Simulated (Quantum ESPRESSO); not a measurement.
# CdS (Greenockite): functionals and potentials for phonons, part 3 of 4

How much do the vibrations of CdS (Greenockite) move from one level of theory to another?

Quantum ESPRESSO 7.5; DFT LDA, scalar-relativistic, plane waves, GBRV ultrasoft pseudopotentials.

So far, highest mode moved by the LO-TO term (cm⁻¹): step 8 (the LO-TO splitting (1 0 0)) 293.

The database entry behind the starting cell differs from later determinations by our own check (about 0.35 % long), so it need not match the best structure at ambient conditions.

## Step 9: The LO-TO splitting (0 0 1)

The input, dynmat.in:

```
&input
   fildyn = 'g.dyn'
   asr = 'crystal'
   fileig = 'dynmat.eig'
   q(1) = 0.0
   q(2) = 0.0
   q(3) = 1.0
/
```

On the command line:

```bash
$ dynmat.x -in dynmat.in > dynmat.out
```

What it wrote:

```text
[banners, grids, parts of the stress and lines that vanish by symmetry left out]
[banner, memory and clock lines left out]
Program DYNMAT v.7.5

     Reading Dynamical Matrix from file g.dyn
     ...Force constants read
     ...epsilon and Z* read
     Acoustic Sum Rule: || Z*(ASR) - Z*(orig)|| =    9.447867E-02
     Acoustic Sum Rule: ||dyn(ASR) - dyn(orig)||=    7.403605E-04

     Polarizability (A^3 units)
     multiply by 0.302877 for Clausius-Mossotti correction
        53.297880   -0.000000    0.000000
         0.000000   53.297880    0.000000
         0.000000    0.000000   51.119933

     IR activities are in (D/A)^2/amu units

# mode   [cm-1]    [THz]      IR
    1     -0.00   -0.0000    0.0000
    2      0.00    0.0000    0.0000
[...]
11    291.52    8.7395    9.1527
   12    308.33    9.2434    0.0000

[end of the log left out, with the tail of the file of modes that dynmat.x writes under the same name]
```

Wall time 0.47 s (1 thread of Arm Neoverse V1, shared host).

Numbers from this step:

```yaml
highest_mode_moved_by_the_lo_to_term: 291.5 cm⁻¹
```

Zone-centre frequencies as printed; negative means imaginary. Modes:

| mode | frequency (cm⁻¹) |
| --- | --- |
| 1 | 0 |
| 2 | 0 |
| 3 | 0 |
| 4 | 40.42 |
| 5 | 40.42 |
| 6 | 136.9 |
| 7 | 248.8 |
| 8 | 248.8 |
| 9 | 262.2 |
| 10 | 262.2 |
| 11 | 291.5 |
| 12 | 308.3 |

The field moves one mode, from 242 to 292 cm⁻¹; the others stay.

## Step 10: The LO-TO splitting (1 1 1)

The input, dynmat.in:

```
&input
   fildyn = 'g.dyn'
   asr = 'crystal'
   fileig = 'dynmat.eig'
   q(1) = 1.0
   q(2) = 1.0
   q(3) = 1.0
/
```

On the command line:

```bash
$ dynmat.x -in dynmat.in > dynmat.out
```

What it wrote:

```text
[banners, grids, parts of the stress and lines that vanish by symmetry left out]
[banner, memory and clock lines left out]
Program DYNMAT v.7.5

     Reading Dynamical Matrix from file g.dyn
     ...Force constants read
     ...epsilon and Z* read
     Acoustic Sum Rule: || Z*(ASR) - Z*(orig)|| =    9.447867E-02
     Acoustic Sum Rule: ||dyn(ASR) - dyn(orig)||=    7.403605E-04

     Polarizability (A^3 units)
     multiply by 0.302877 for Clausius-Mossotti correction
        53.297880   -0.000000    0.000000
         0.000000   53.297880    0.000000
         0.000000    0.000000   51.119933

     IR activities are in (D/A)^2/amu units

# mode   [cm-1]    [THz]      IR
    1      0.00    0.0000    0.0000
    2      0.00    0.0000    0.0000
[...]
11    292.72    8.7755    8.7920
   12    308.33    9.2434    0.0000

[end of the log left out, with the tail of the file of modes that dynmat.x writes under the same name]
```

It took 0.47 s on 1 thread.

This step gave:

| Quantity | Value |
| --- | --- |
| highest mode moved by the LO-TO term | 292.7 cm⁻¹ |

Zone-centre frequencies as printed; negative means imaginary. Modes:

| mode | frequency (cm⁻¹) |
| --- | --- |
| 1 | 0 |
| 2 | 0 |
| 3 | 0 |
| 4 | 40.42 |
| 5 | 40.42 |
| 6 | 136.9 |
| 7 | 244.1 |
| 8 | 248.8 |
| 9 | 262.2 |
| 10 | 262.2 |
| 11 | 292.7 |
| 12 | 308.3 |

The field moves 2 modes; the highest of them now lies at 293 cm⁻¹, where the highest that moved away lay at 249.

## Step 11: Relaxation, PBE, GBRV ultrasoft

The potential files change with the level, under the same file names as before.

This step: DFT PBE, scalar-relativistic, plane waves, GBRV ultrasoft pseudopotentials (Quantum ESPRESSO 7.5).

The input, relax.in:

```
&control
   calculation = 'vc-relax'
   prefix = 'x'
   outdir = './tmp'
   pseudo_dir = './pseudo'
   tprnfor = .true.
   tstress = .true.
   forc_conv_thr = 2.0d-05
   etot_conv_thr = 1.0d-07
   nstep = 40
/
&system
   ibrav = 4
   celldm(1) = 7.70625645
   celldm(3) = 1.62905407
   nat = 4
   ntyp = 2
   ecutwfc = 48
   ecutrho = 288.0
   occupations = 'fixed'
   nbnd = 20
/
&electrons
   conv_thr = 1.0d-11
   mixing_beta = 0.7
   electron_maxstep = 100
/
&ions
/
&cell
   press_conv_thr = 0.2
/
ATOMIC_SPECIES
 Cd    112.4140  Cd.upf
 S      32.0600  S.upf
ATOMIC_POSITIONS crystal
 Cd     0.333333333   0.666666667  -0.000554569
 Cd     0.666666667   0.333333333   0.499445431
 S      0.333333333   0.666666667   0.375554569
 S      0.666666667   0.333333333   0.875554569
K_POINTS automatic
 6 6 4 0 0 0
```

On the command line:

```bash
$ OMP_NUM_THREADS=1 mpirun -n 4 pw.x -nk 4 -in relax.in > relax.out
```

What it wrote:

```text
[banners, grids, parts of the stress and lines that vanish by symmetry left out]
[banner, memory and clock lines left out]
Program PWSCF v.7.5

[...]
kinetic-energy cutoff     =      48.0000  Ry
     charge density cutoff     =     288.0000  Ry
     scf convergence threshold =      1.0E-11
[...]
energy convergence thresh.=      1.0E-07
     force convergence thresh. =      2.0E-05
     press convergence thresh. =      2.0E-01
     Exchange-correlation=  SLA  PW   PBX  PBC
                           (   1   4   3   4   0   0   0)
[...]
12 Sym. Ops. (no inversion) found ( 6 have fractional translation)
[...]
number of k points=    21
[...]
End of self-consistent calculation
[...]
highest occupied, lowest unoccupied level (ev):     6.1116    7.3828
!    total energy              =    -277.82341019 Ry
[...]
press convergence thresh. =      2.0E-01
     Exchange-correlation=  SLA  PW   PBX  PBC
                           (   1   4   3   4   0   0   0)
[...]
12 Sym. Ops. (no inversion) found ( 6 have fractional translation)
[...]
number of k points=    21
[...]
End of self-consistent calculation
[...]
highest occupied, lowest unoccupied level (ev):     4.9718    6.0446
!    total energy              =    -277.83458125 Ry
[...]
convergence has been achieved in  20 iterations
[...]
atom    1 type  1   force =    -0.00000000   -0.00000000    0.00000967
     atom    2 type  1   force =    -0.00000000    0.00000000    0.00000967
     atom    3 type  2   force =     0.00000000    0.00000000   -0.00000967
     atom    4 type  2   force =     0.00000000    0.00000000   -0.00000967
     Total force =     0.000019     Total SCF correction =     0.000000
[...]
total   stress  (Ry/bohr**3)                   (kbar)     P=       -1.75
[...]
XML data file, charge density, pseudopotentials, collected wavefunctions
```

Run time: 2.8 min. Hardware: 4 MPI ranks.

Relaxation path:

| step | energy less that of the first step (eV) | largest force (eV/Å) | pressure (GPa) | volume (Å³) |
| --- | --- | --- | --- | --- |
| 1 | 0.0000 | 0.0014 | 5.64 | 95.68 |
| 2 | -0.0797 | 0.0018 | 3.60 | 98.45 |
| 3 | -0.1301 | 0.0039 | 1.63 | 101.57 |
| 4 | -0.1450 | 0.0046 | 0.14 | 104.31 |
| 5 | -0.1451 | 0.0041 | 0.01 | 104.59 |
| 6 | -0.1451 | 0.0036 | 0.00 | 104.60 |
| 7 | -0.1451 | 0.0027 | -0.01 | 104.62 |
| 8 | -0.1451 | 0.0013 | -0.01 | 104.62 |
| 9 | -0.1451 | 0.0001 | -0.01 | 104.62 |
| 10 | -0.1451 | 0.0013 | -0.01 | 104.61 |
| 11 | -0.1451 | 0.0012 | 0.00 | 104.61 |
| 12 | -0.1451 | 0.0006 | 0.00 | 104.60 |
| 13 | -0.1451 | 0.0005 | 0.00 | 104.60 |
| 14 | -0.1520 | 0.0002 | -0.17 | 104.60 |

| conventional cell, symmetrised | before | after | change |
| --- | --- | --- | --- |
| a (Å) | 4.078 | 4.203 | +3.1 % |
| b (Å) | 4.078 | 4.203 | +3.1 % |
| c (Å) | 6.643 | 6.838 | +2.9 % |
| volume (Å³/atom) | 23.92 | 26.15 | +9.3 % |

The relaxed structure:

```cif
data_structure
_symmetry_space_group_name_H-M 'P 1'
_symmetry_Int_Tables_number 1
_cell_length_a 4.2029
_cell_length_b 4.2029
_cell_length_c 6.8376
_cell_angle_alpha 90.000
_cell_angle_beta 90.000
_cell_angle_gamma 120.000
_cell_volume 104.60
loop_
_atom_site_label
_atom_site_type_symbol
_atom_site_fract_x
_atom_site_fract_y
_atom_site_fract_z
_atom_site_occupancy
Cd1 Cd 0.33333 0.66667 0.99919 1
Cd2 Cd 0.66667 0.33333 0.49919 1
S3 S 0.33333 0.66667 0.37581 1
S4 S 0.66667 0.33333 0.87581 1
```

This step gave:

* volume per atom: 26.15 Å³
* pressure: -0.1747 GPa
* gap on the k-mesh: 1.073 eV

The volume changes by +9.3 % from the cell with which this run began.

## Step 12: Relaxing the cell and atoms, PBE, GBRV ultrasoft

relax.in, as its differences from that of step 11:

```diff
@@ -13,4 +13,4 @@
    ibrav = 4
-   celldm(1) = 7.70625645
-   celldm(3) = 1.62905407
+   celldm(1) = 7.94232248
+   celldm(3) = 1.62687725
    nat = 4
@@ -36,6 +36,6 @@
 ATOMIC_POSITIONS crystal
- Cd     0.333333333   0.666666667  -0.000554569
- Cd     0.666666667   0.333333333   0.499445431
- S      0.333333333   0.666666667   0.375554569
- S      0.666666667   0.333333333   0.875554569
+ Cd     0.333333333   0.666666667  -0.000809940
+ Cd     0.666666667   0.333333333   0.499190060
+ S      0.333333333   0.666666667   0.375809940
+ S      0.666666667   0.333333333   0.875809940
 K_POINTS automatic
```

What it wrote:

```text
[banners, grids, parts of the stress and lines that vanish by symmetry left out]
[banner, memory and clock lines left out]
Program PWSCF v.7.5

[...]
kinetic-energy cutoff     =      48.0000  Ry
     charge density cutoff     =     288.0000  Ry
     scf convergence threshold =      1.0E-11
[...]
energy convergence thresh.=      1.0E-07
     force convergence thresh. =      2.0E-05
     press convergence thresh. =      2.0E-01
     Exchange-correlation=  SLA  PW   PBX  PBC
                           (   1   4   3   4   0   0   0)
[...]
12 Sym. Ops. (no inversion) found ( 6 have fractional translation)
[...]
number of k points=    21
[...]
End of self-consistent calculation
[...]
highest occupied, lowest unoccupied level (ev):     4.9718    6.0446
!    total energy              =    -277.83458125 Ry
[...]
press convergence thresh. =      2.0E-01
     Exchange-correlation=  SLA  PW   PBX  PBC
                           (   1   4   3   4   0   0   0)
[...]
12 Sym. Ops. (no inversion) found ( 6 have fractional translation)
[...]
number of k points=    21
[...]
End of self-consistent calculation
[...]
highest occupied, lowest unoccupied level (ev):     5.0132    6.0939
!    total energy              =    -277.83455860 Ry
[...]
convergence has been achieved in  20 iterations
[...]
atom    1 type  1   force =     0.00000000    0.00000000    0.00000489
     atom    2 type  1   force =     0.00000000    0.00000000    0.00000489
     atom    3 type  2   force =    -0.00000000   -0.00000000   -0.00000489
     atom    4 type  2   force =     0.00000000    0.00000000   -0.00000489
     Total force =     0.000010     Total SCF correction =     0.000001
[...]
total   stress  (Ry/bohr**3)                   (kbar)     P=        0.10
[...]
XML data file, charge density, pseudopotentials, collected wavefunctions
```

Run time: 83 s. Hardware: 4 MPI ranks.

The steps of the relaxation:

| step | energy less that of the first step (eV) | largest force (eV/Å) | pressure (GPa) | volume (Å³) |
| --- | --- | --- | --- | --- |
| 1 | 0.0000 | 0.0002 | -0.17 | 104.60 |
| 2 | -0.0001 | 0.0002 | -0.13 | 104.51 |
| 3 | -0.0002 | 0.0002 | -0.06 | 104.37 |
| 4 | -0.0002 | 0.0001 | 0.00 | 104.24 |
| 5 | -0.0002 | 0.0001 | 0.00 | 104.24 |
| 6 | 0.0003 | 0.0001 | 0.01 | 104.24 |

| conventional cell, symmetrised | before | after | change |
| --- | --- | --- | --- |
| a (Å) | 4.203 | 4.198 | -0.1 % |
| b (Å) | 4.203 | 4.198 | -0.1 % |
| c (Å) | 6.838 | 6.830 | -0.1 % |
| volume (Å³/atom) | 26.15 | 26.06 | -0.3 % |

Final coordinates:

```cif
data_structure
_symmetry_space_group_name_H-M 'P 1'
_symmetry_Int_Tables_number 1
_cell_length_a 4.1981
_cell_length_b 4.1981
_cell_length_c 6.8297
_cell_angle_alpha 90.000
_cell_angle_beta 90.000
_cell_angle_gamma 120.000
_cell_volume 104.24
loop_
_atom_site_label
_atom_site_type_symbol
_atom_site_fract_x
_atom_site_fract_y
_atom_site_fract_z
_atom_site_occupancy
Cd1 Cd 0.33333 0.66667 0.99919 1
Cd2 Cd 0.66667 0.33333 0.49919 1
S3 S 0.33333 0.66667 0.37581 1
S4 S 0.66667 0.33333 0.87581 1
```

Read from the output:

```yaml
volume_per_atom: 26.06 Å³
pressure: 0.01 GPa
gap_on_the_k_mesh: 1.081 eV
```

The volume changes by -0.3 % from the cell with which this run began.

## Step 13: Self-consistent run for the response, PBE, GBRV ultrasoft

The input, scf.in:

```
&control
   calculation = 'scf'
   prefix = 'x'
   outdir = './tmp'
   pseudo_dir = './pseudo'
   tprnfor = .true.
   tstress = .true.
/
&system
   ibrav = 4
   celldm(1) = 7.93330331
   celldm(3) = 1.62685052
   nat = 4
   ntyp = 2
   ecutwfc = 40.0
   ecutrho = 240.0
   occupations = 'fixed'
   nbnd = 20
/
&electrons
   conv_thr = 1.0d-12
   mixing_beta = 0.7
   electron_maxstep = 100
/
ATOMIC_SPECIES
 Cd    112.4140  Cd.upf
 S      32.0600  S.upf
ATOMIC_POSITIONS crystal
 Cd     0.333333333   0.666666667  -0.000805746
 Cd     0.666666667   0.333333333   0.499194254
 S      0.333333333   0.666666667   0.375805746
 S      0.666666667   0.333333333   0.875805746
K_POINTS automatic
 6 6 4 0 0 0
```

On the command line:

```bash
$ OMP_NUM_THREADS=1 mpirun -n 4 pw.x -nk 4 -in scf.in > scf.out
```

What it wrote:

```text
[banners, grids, parts of the stress and lines that vanish by symmetry left out]
[banner, memory and clock lines left out]
Program PWSCF v.7.5

[...]
kinetic-energy cutoff     =      40.0000  Ry
     charge density cutoff     =     240.0000  Ry
     scf convergence threshold =      1.0E-12
[...]
Exchange-correlation=  SLA  PW   PBX  PBC
                           (   1   4   3   4   0   0   0)
[...]
12 Sym. Ops. (no inversion) found ( 6 have fractional translation)
[...]
number of k points=    21
[...]
End of self-consistent calculation
[...]
highest occupied, lowest unoccupied level (ev):     5.0132    6.0938
!    total energy              =    -277.83357665 Ry
[...]
convergence has been achieved in  13 iterations
[...]
atom    1 type  1   force =     0.00000000    0.00000000    0.00003455
     atom    2 type  1   force =     0.00000000    0.00000000    0.00003455
     atom    3 type  2   force =     0.00000000    0.00000000   -0.00003455
     atom    4 type  2   force =    -0.00000000   -0.00000000   -0.00003455
     Total force =     0.000069     Total SCF correction =     0.000001
[...]
total   stress  (Ry/bohr**3)                   (kbar)     P=        0.33
[...]
XML data file, charge density, pseudopotentials, collected wavefunctions
```

Wall time 13 s (4 MPI ranks).

Read from the output:

| Quantity | Value |
| --- | --- |
| pressure | 0.03233 GPa |

## Step 14: Zone-centre response, PBE, GBRV ultrasoft

It starts from a fresh copy of the ground state of step 13.

The input, ph.in:

```
phonons
&inputph
   prefix = 'x'
   outdir = './tmp'
   fildyn = 'g.dyn'
   tr2_ph = 1.0d-18
   epsil = .true.
/
0.000000000000 0.000000000000 0.000000000000
```

On the command line:

```bash
$ OMP_NUM_THREADS=1 mpirun -n 4 ph.x -nk 4 -in ph.in > ph.out
```

What it wrote:

```text
[banners, grids, parts of the stress and lines that vanish by symmetry left out]
[banner, memory and clock lines left out]
Program PHONON v.7.5

[...]
Exchange-correlation= PBE
                           (   1   4   3   4   0   0   0)
[...]
kinetic-energy cut-off    =      40.0000  Ry
     charge density cut-off    =     240.0000  Ry
     convergence threshold     =      1.0E-18
[...]
Exchange-correlation= PBE
                           (   1   4   3   4   0   0   0)
[...]
q = (   0.0000000   0.0000000   0.0000000 )
     13 Sym.Ops. (with q -> -q+G )
     G cutoff =  382.6129  (  44217 G-vectors)     FFT grid: ( 40, 40, 64)
     G cutoff =  255.0753  (  24003 G-vectors)  smooth grid: ( 32, 32, 54)
     number of k points=    21
[...]
Mode symmetry, C_6v (6mm)  point group:
[...]
Dielectric constant
[...]
End of electric fields calculation
          Dielectric constant in cartesian axis
[...]
freq (    2) =      -0.140865 [THz] =      -4.698743 [cm-1]
     freq (    3) =       0.351033 [THz] =      11.709208 [cm-1]
     freq (    4) =       1.278612 [THz] =      42.649919 [cm-1]
     freq (    5) =       1.278612 [THz] =      42.649919 [cm-1]
     freq (    6) =       3.869969 [THz] =     129.088273 [cm-1]
     freq (    7) =       6.447316 [THz] =     215.059327 [cm-1]
     freq (    8) =       6.623239 [THz] =     220.927458 [cm-1]
     freq (    9) =       6.623239 [THz] =     220.927458 [cm-1]
     freq (   10) =       6.997667 [THz] =     233.417042 [cm-1]
     freq (   11) =       6.997667 [THz] =     233.417042 [cm-1]
     freq (   12) =       8.494696 [THz] =     283.352548 [cm-1]
[...]
Mode symmetry, C_6v (6mm)  point group:
     freq (   1-   2) =         -4.7  [cm-1]   --> E_1             I+R
     freq (   3-   3) =         11.7  [cm-1]   --> A_1             I+R
     freq (   4-   5) =         42.6  [cm-1]   --> E_2             R
     freq (   6-   6) =        129.1  [cm-1]   --> B_1
     freq (   7-   7) =        215.1  [cm-1]   --> A_1             I+R
     freq (   8-   9) =        220.9  [cm-1]   --> E_1             I+R
     freq (  10-  11) =        233.4  [cm-1]   --> E_2             R
     freq (  12-  12) =        283.4  [cm-1]   --> B_1
```

It took 7.1 min on 4 MPI ranks.

Read from the output:

```
miss of the charge sum rule                                       : 0.08930 e
largest acoustic frequency at the zone centre before the sum rule : 11.71 cm⁻¹
highest optical zone-centre mode (no LO-TO term)                  : 283.4 cm⁻¹
lowest optical zone-centre mode                                   : 42.65 cm⁻¹
mean high-frequency dielectric constant                           : 7.041
largest Born charge in size (third of the trace)                  : 2.284 e
```

Born charge (rows field, columns displacement), before the sum rule (e), principal values of the symmetric part by kind of site:

| atom | atoms with these values | low | middle | high | mean |
| --- | --- | --- | --- | --- | --- |
| Cd1 | 2 | 2.22 | 2.22 | 2.30 | 2.25 |
| S3 | 2 | -2.32 | -2.27 | -2.27 | -2.28 |

In full for S3:

```
-2.27  0.00  0.00
 0.00 -2.27  0.00
 0.00  0.00 -2.32
```

The acoustic modes at Γ come out as far as 11.7 cm⁻¹ from zero, where they should vanish, a sizeable error of basis and grid; the Born charges miss their sum rule by 0.089 e, too much: mesh or cutoff is short for the field response.

## Step 15: Modes with the sum rule, PBE, GBRV ultrasoft

The input, dynmat.in:

```
&input
   fildyn = 'g.dyn'
   asr = 'crystal'
   fileig = 'dynmat.eig'
   lperm = .true.
/
```

On the command line:

```bash
$ dynmat.x -in dynmat.in > dynmat.out
```

What it wrote:

```text
[banners, grids, parts of the stress and lines that vanish by symmetry left out]
[banner, memory and clock lines left out]
Program DYNMAT v.7.5

     Reading Dynamical Matrix from file g.dyn
     ...Force constants read
     ...epsilon and Z* read
     Acoustic Sum Rule: || Z*(ASR) - Z*(orig)|| =    6.446048E-02
     Acoustic Sum Rule: ||dyn(ASR) - dyn(orig)||=    1.867784E-03
     A direction for q was not specified:TO-LO splitting will be absent

     Polarizability (A^3 units)
     multiply by 0.331811 for Clausius-Mossotti correction
        50.452418   -0.000000    0.000000
        -0.000000   50.452418   -0.000000
[...]
IR activities are in (D/A)^2/amu units

# mode   [cm-1]    [THz]      IR
    1     -0.00   -0.0000    0.0000
    2      0.00    0.0000    0.0000
[...]
11    233.42    6.9977    0.0000
   12    283.35    8.4947    0.0000

Electronic dielectric permittivity tensor (relative, adimensional)
[...]
... with zone-center polar mode contributions
[...]
0.000000   10.985343    0.000000
         0.000000    0.000000   11.365899

[end of the log left out, with the tail of the file of modes that dynmat.x writes under the same name]
```

It took 0.47 s on 1 thread.

Numbers from this step:

| Property | Result |
| --- | --- |
| mean static dielectric constant | 11.11 |

Unit eigenvectors of the mass-weighted matrix after the sum rule; no LO-TO term. The modes at Γ (shares of kinetic energy by element, %):

| mode | frequency (cm⁻¹) | symmetry | Cd % | S % |
| --- | --- | --- | --- | --- |
| 1 | 0.0 | acoustic | 78 | 22 |
| 2 | 0.0 | acoustic | 78 | 22 |
| 3 | 0.0 | acoustic | 78 | 22 |
| 4 | 42.6 | E2 | 84 | 16 |
| 5 | 42.6 | E2 | 84 | 16 |
| 6 | 129.1 | B1 | 98 | 2 |
| 7 | 214.1 | A1 | 22 | 78 |
| 8 | 221.0 | E1 | 22 | 78 |
| 9 | 221.0 | E1 | 22 | 78 |
| 10 | 233.4 | E2 | 16 | 84 |
| 11 | 233.4 | E2 | 16 | 84 |
| 12 | 283.4 | B1 | 2 | 98 |

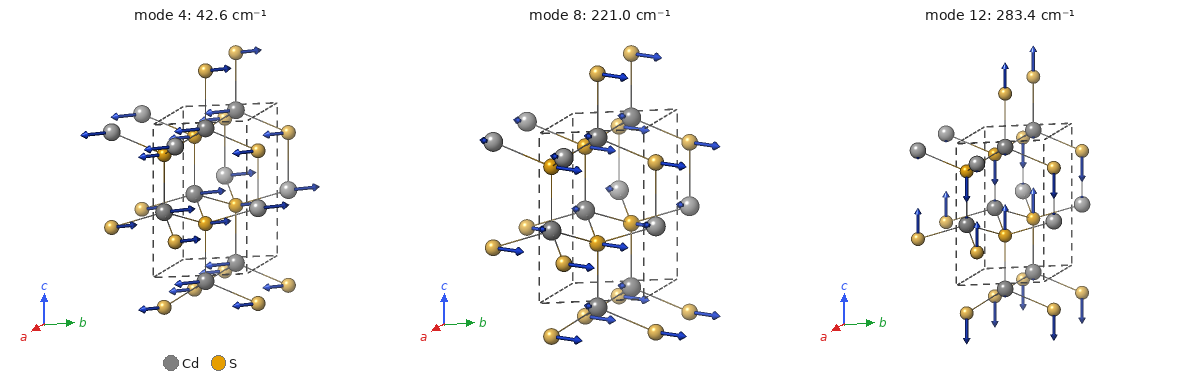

Displacement patterns of modes 4, 8 and 12 at Γ; arrows are exaggerated. 2×1×1 cells are drawn. Some periodic images of atoms are drawn too.

With PBE and GBRV ultrasoft the highest optical mode lies at 283 cm⁻¹, -8.1 % from the first level, in a cell 9.0 % larger.

[end of part 3 of 4]

[Host names and launcher messages were left out of these logs when they were recorded.]

[Logs are printed without paths, hosts, clocks, repeated set-up lines and the standing remarks that a program may print on its own settings, such as how far it seeks lower states.]

[Hosts, paths, dates, database ids (printed as entryN), source tags and the programs' standing remarks are cut or masked in the printed files.]
